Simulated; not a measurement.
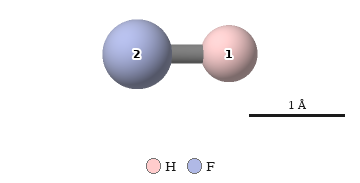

**Figure 1.** The input geometry (ball-and-stick view, seen on its broad side; atoms are numbered from 1 in the order of the input).

Geometry relaxation of HF

System: HF.
Method: RKS PBE0-D4/def2-TZVP.

Figures and captions count atoms from 1; the log counts them from 0 in places.

### Input file
```yaml
crystal:
  periodic: [false, false, false]
  atoms:
    - {symbol: H, position_ang: [2.540199, -0.773072, 0.955491]}
    - {symbol: F, position_ang: [2.817972, -1.058236, 0.069657]}
basis:
  gaussian: {orbitals: def2-TZVP}
hamiltonian: {xc: pbe0, dispersion: d4}
relax: {f_tol: 0.005, max_steps: 200}
```

Hardware: 4 CPU threads, shared host.

Command:
```bash
dft run in.yaml --threads 4 --pin off --events-out ev --progress --plain --max-ram 66560MiB --backend cpu
```

### What the program printed
```
Functional definition: PBE0
  name "PBE0"
  cite "Adamo & Barone, J. Chem. Phys. 110, 6158 (1999) doi:10.1063/1.478522"
  cite "Perdew, Burke & Ernzerhof, Phys. Rev. Lett. 77, 3865 (1996) doi:10.1103/PhysRevLett.77.3865"
  parent pbe
  parameter a = 0.25
  parameter kappa = 0.804
  parameter beta = 0.06672455060314922
  exchange = (1 - a)*pbe_x(kappa = kappa, mu = beta*pi^2/3) + a*exact_x
  correlation = pbe_c(beta = beta)
200 factors; their error is unknown
mean field evaluation 1: about -2730.3346 eV, gradient 3.1e1 eV
mean field evaluation 2: about -2728.8522 eV, gradient 4.7e1 eV
mean field evaluation 4: about -2731.7188 eV, gradient 1.5e-1 eV
mean field evaluation 8: about -2731.7314 eV, gradient 1.4e-3 eV
mean field -2731.73139051 eV, -100.3892769672 hartree, gradient 7.0e-6 eV, S^2 0.000000; 0 other end points of the search recorded, 0 dependent functions left out
the calculation of the forces begins
reference -2731.73139961 eV, -100.3892773016 hartree; 5, 5 occupied and 32, 32 virtual orbitals, 200 factors
relax step   1: F+E_penalty+E_count = -2731.73292052 eV  Δ(F+E_penalty+E_count) = +0.000e0 eV  max|allowed force component| = 2.360e0 eV/Å  Δτ_max = 0.0000 Å  (21 SCF iters, accepted)
these checks for a lower state are left out or cut short: starts, cluster_reference, orbital_swaps, neighbouring_geometries, increment
200 factors; their error is unknown
mean field evaluation 16: about -2731.7975 eV, gradient 1.9e-1 eV
mean field -2731.79749822 eV, -100.3917063808 hartree, gradient 2.5e-5 eV, S^2 0.000000; 0 other end points of the search recorded, 0 dependent functions left out
the calculation of the forces begins
reference -2731.79750683 eV, -100.3917066973 hartree; 5, 5 occupied and 32, 32 virtual orbitals, 200 factors
relax step   2: F+E_penalty+E_count = -2731.79901542 eV  Δ(F+E_penalty+E_count) = -6.609e-2 eV  max|allowed force component| = 6.327e-1 eV/Å  Δτ_max = 0.0196 Å  (24 SCF iters, accepted)
these checks for a lower state are left out or cut short: starts, cluster_reference, orbital_swaps, neighbouring_geometries, increment
200 factors; their error is unknown
mean field -2731.80161306 eV, -100.3918575983 hartree, gradient 2.5e-5 eV, S^2 0.000000; 0 other end points of the search recorded, 0 dependent functions left out
the calculation of the forces begins
reference -2731.80162147 eV, -100.3918579074 hartree; 5, 5 occupied and 32, 32 virtual orbitals, 200 factors
relax step   3: F+E_penalty+E_count = -2731.80312580 eV  Δ(F+E_penalty+E_count) = -4.110e-3 eV  max|allowed force component| = 9.438e-2 eV/Å  Δτ_max = 0.0068 Å  (25 SCF iters, accepted)
these checks for a lower state are left out or cut short: starts, cluster_reference, orbital_swaps, neighbouring_geometries, increment
200 factors; their error is unknown
mean field evaluation 32: about -2731.8017 eV, gradient 1.9e-1 eV
mean field -2731.80169605 eV, -100.3918606481 hartree, gradient 2.5e-5 eV, S^2 0.000000; 0 other end points of the search recorded, 0 dependent functions left out
the calculation of the forces begins
reference -2731.80170449 eV, -100.3918609584 hartree; 5, 5 occupied and 32, 32 virtual orbitals, 200 factors
relax step   4: F+E_penalty+E_count = -2731.80320946 eV  Δ(F+E_penalty+E_count) = -8.366e-5 eV  max|allowed force component| = 1.958e-2 eV/Å  Δτ_max = 0.0010 Å  (25 SCF iters, accepted)
these checks for a lower state are left out or cut short: starts, cluster_reference, orbital_swaps, neighbouring_geometries, increment
200 factors; their error is unknown
mean field -2731.80169984 eV, -100.3918607874 hartree, gradient 2.5e-5 eV, S^2 0.000000; 0 other end points of the search recorded, 0 dependent functions left out
the calculation of the forces begins
reference -2731.80170828 eV, -100.3918610975 hartree; 5, 5 occupied and 32, 32 virtual orbitals, 200 factors
relax step   5: F+E_penalty+E_count = -2731.80321311 eV  Δ(F+E_penalty+E_count) = -3.652e-6 eV  max|allowed force component| = 3.897e-3 eV/Å  Δτ_max = 0.0002 Å  (25 SCF iters, accepted)
200 factors; their error is unknown
mean field evaluation 64: about -2731.8017 eV, gradient 6.9e-6 eV
```

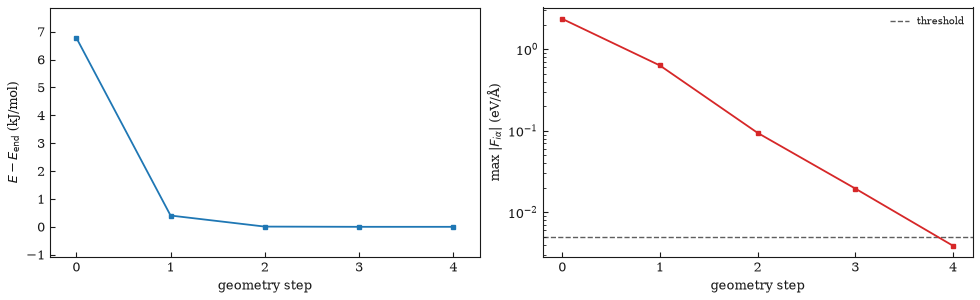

**Figure 2.** Progress of the relaxation, step by step (the first geometry is step 0 here and step 1 in the log).

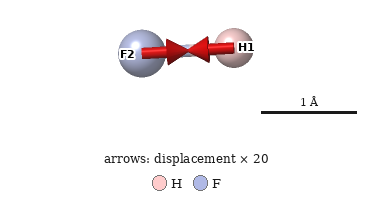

**Figure 3.** The starting structure with the displacements as red arrows, magnified 20 times (ball-and-stick view, seen at a tilt). The two geometries are laid on each other by the best rigid fit. The largest moves after the best rigid fit, 0.026 Å, are those of H1 and F2. Largest moves by element: H 0.026 Å, F 0.026 Å. Among the contacts that change: H1–F2 0.971 → 0.920 Å. The energy falls by 6.78 kJ/mol in 4 geometry steps. The largest force component goes from 2.4 to 0.0039 eV/Å. (Atoms are counted from 1 in the order of the input.)

```
mean field -2731.80169984 eV, -100.3918607874 hartree, gradient 2.5e-5 eV, S^2 0.000000; 1 other end points of the search recorded, 0 dependent functions left out
the calculation of the forces begins
reference -2731.80170828 eV, -100.3918610975 hartree; 5, 5 occupied and 32, 32 virtual orbitals, 200 factors
Total energy: -2731.80322155 eV, -100.3919167091 hartree
Atom 0 at     2.547520    -0.780588     0.932145 Å, force    -0.001222     0.001255     0.003897 eV/Å
Atom 1 at     2.810651    -1.050720     0.093003 Å, force     0.001222    -0.001255    -0.003897 eV/Å
Dipole moment:    -0.114636     0.117687     0.365582 e Å
```

### Trajectory as extended XYZ (Å, eV, eV/Å), 5 frames, from step=1 to step=5
```
2
Properties=species:S:1:pos:R:3:forces:R:3 step=1 energy=-2731.73292
H     2.5402   -0.7731    0.9555    0.7401  -0.7598  -2.3602
F     2.8180   -1.0582    0.0697   -0.7401   0.7598   2.3602
2
Properties=species:S:1:pos:R:3:forces:R:3 step=2 energy=-2731.79902
H     2.5458   -0.7788    0.9376    0.1984  -0.2037  -0.6327
F     2.8124   -1.0525    0.0875   -0.1984   0.2037   0.6327
2
Properties=species:S:1:pos:R:3:forces:R:3 step=3 energy=-2731.80313
H     2.5478   -0.7808    0.9314   -0.0296   0.0304   0.0944
F     2.8104   -1.0505    0.0937    0.0296  -0.0304  -0.0944
2
Properties=species:S:1:pos:R:3:forces:R:3 step=4 energy=-2731.80321
H     2.5475   -0.7805    0.9323    0.0061  -0.0063  -0.0196
F     2.8107   -1.0508    0.0928   -0.0061   0.0063   0.0196
2
Properties=species:S:1:pos:R:3:forces:R:3 step=5 energy=-2731.80321
H     2.5475   -0.7806    0.9321   -0.0012   0.0013   0.0039
F     2.8107   -1.0507    0.0930    0.0012  -0.0013  -0.0039
```

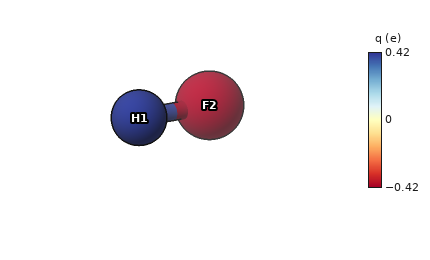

**Figure 4.** Mulliken charges, as the colour of each atom (ball-and-stick view, seen at an oblique angle; atoms are numbered from 1 in the order of the input). By element: H +0.40 and F −0.40 e.

### Results in brief

| quantity | value |
| --- | --- |
| outcome | converged |
| total energy | −2731.8032 eV |
| mean-field energy | −2731.8017 eV |
| dispersion energy | −0.0015 eV |
| SCF solution under orbital rotations | stable |
| largest force (length of the vector) at the end | 0.004 eV/Å |
| dipole moment | 1.93 D |
| wall time | 0.71 s (CPU time 1.7 s) |
| peak memory | 0.95 GiB |

Hardware: 4 threads of AMD EPYC 7R13. The machine was shared, and the program was a development build.
